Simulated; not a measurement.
# Magnetic order in a calculation of GdAu₂Si₂

GdAu₂Si₂ (space group I4/mmm, No. 139). Collinear spins, PBEsol+U. Red arrows stand for moments up, blue ones for moments down; the arrows' direction in space is only a way to draw them. Other atoms are drawn small. Thin lines mark a cell that repeats in the calculation.

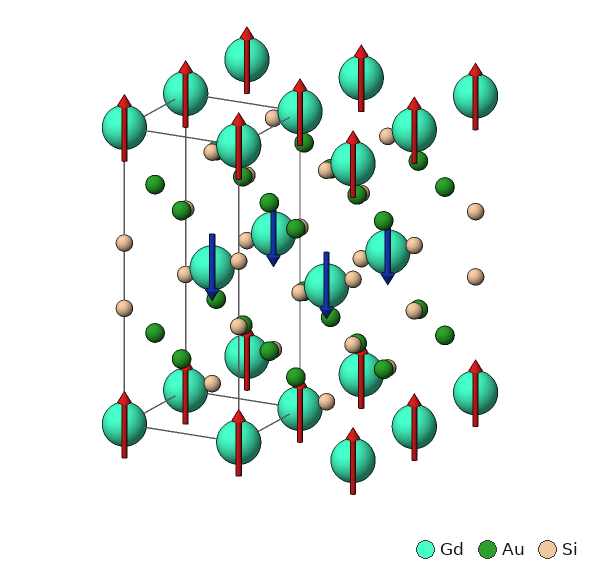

The Gd atoms carry 7.10 μB each, as the program attributes them to the atoms. Counted once each, as many moments point up as down, so the order is antiferromagnetic; the picture shows some atoms more than once. Seen from any one Gd atom, all four Gd at 4.24 Å are parallel; all eight Gd at 5.90 Å are antiparallel; all four Gd at 6.00 Å are parallel. Whether this order is the lowest in energy takes runs of other orders to tell.

Run time: 31 s on 4 threads of Intel Xeon 6975P-C (Granite Rapids), shared host (SCF, PBEsol+U, spin-polarised, GdSi2Au2, 10 atoms, k-mesh 6×12×12, cutoff 420 eV).
